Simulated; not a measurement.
# Single-point calculation, with input and output: C2H4GaNO (charge −1)

The run: single-point calculation of C2H4GaNO, charge −1, multiplicity 2. Method and program: UKS r2SCAN50-d3bjatm/cc-pVTZ.

Some settings of this run were made unusual or wrong on purpose. The geometry comes from this level: PBE0-D4/def2-TZVP.

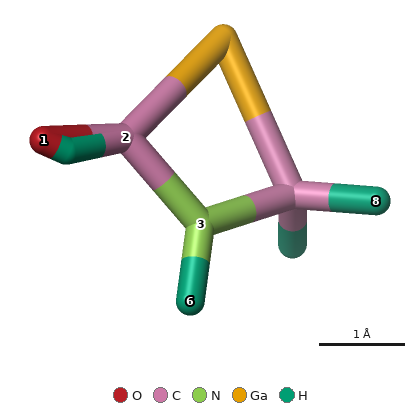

Fig. 1: The input geometry (stick view, seen at a tilt; atoms are numbered from 1 in the order of the input). Sticks mark near contacts.

## Input
```yaml
crystal:
  periodic: [false, false, false]
  atoms:
    - {symbol: O, position_ang: [-2.151992, -1.120270, -0.729166]}
    - {symbol: C, position_ang: [-1.189968, -0.559282, -0.278775]}
    - {symbol: N, position_ang: [0.047069, -0.432224, -0.862014]}
    - {symbol: C, position_ang: [1.016131, 0.307477, -0.067352]}
    - {symbol: Ga, position_ang: [-0.444337, 0.510070, 1.311267]}
    - {symbol: H, position_ang: [0.239808, -0.831665, -1.772813]}
    - {symbol: H, position_ang: [1.361543, 1.222565, -0.555202]}
    - {symbol: H, position_ang: [1.882951, -0.293203, 0.219860]}
    - {symbol: H, position_ang: [-1.851992, -1.070270, -0.729166]}
basis:
  gaussian: {orbitals: cc-pVTZ}
total_charge: -1
magnetization: {spin_polarized: true, initial_magnetization: 1}
hamiltonian: {xc: {name: r2SCAN50}, dispersion: d3bjatm}
```

Machine: 4 threads of Arm Neoverse V2, 23 GiB of memory available, shared host.

Command:
```bash
dft run in.yaml --threads 4 --pin off --events-out ev --progress --plain --max-ram 10444MiB
```

## The program's output
```
Functional definition: r2SCAN50
  name "r2SCAN50"
  cite "Bursch, Neugebauer, Ehlert & Grimme, J. Chem. Phys. 156, 134105 (2022) doi:10.1063/5.0086040"
  cite "Furness, Kaplan, Ning, Perdew & Sun, J. Phys. Chem. Lett. 11, 8208 (2020) doi:10.1021/acs.jpclett.0c02405"
  cite "Furness, Kaplan, Ning, Perdew & Sun, J. Phys. Chem. Lett. 11, 9248 (2020) doi:10.1021/acs.jpclett.0c03077"
  parent r2scan
  parameter a = 0.5
  parameter k0 = 0.174
  parameter k1 = 0.065
  parameter a1 = 4.9479
  exchange = (1 - a)*r2scan_x(k0 = k0, k1 = k1, a1 = a1) + a*exact_x
  correlation = r2scan_c
1478 factors; their error is unknown
mean field evaluation 1: about -57935.5412 eV, gradient 5.6e1 eV
mean field evaluation 2: about -57934.8983 eV, gradient 5.5e1 eV
mean field evaluation 4: about -57943.4336 eV, gradient 3.5e0 eV
mean field evaluation 8: about -57943.5069 eV, gradient 2.5e-1 eV
mean field evaluation 16: about -57943.9261 eV, gradient 1.0e-2 eV
mean field evaluation 32: about -57943.7408 eV, gradient 1.6e0 eV
mean field -57943.92606933 eV, -2129.4000072440 hartree, gradient 4.3e-5 eV, S^2 0.760133; 2 other end points of the search recorded, 0 dependent functions left out
reference -57943.92607786 eV, -2129.4000075576 hartree; 32, 31 occupied and 187, 188 virtual orbitals, 1478 factors
Total energy: -57943.98872556 eV, -2129.4023098181 hartree
```

## Outcome

| quantity | value |
| --- | --- |
| outcome | converged |
| total energy | −57943.9887 eV |
| mean-field energy | −57943.9261 eV |
| dispersion energy | −0.0626 eV |
| ⟨S²⟩ | 0.760 |
| SCF solution under orbital rotations | stable |
| wall time | 15 s (CPU time 54 s) |
| peak memory | 0.91 GiB |

## Diagnosis

A setting was made wrong on purpose: two atoms are placed far too close. The program still converged, but the numbers can't be taken as results for the intended system.
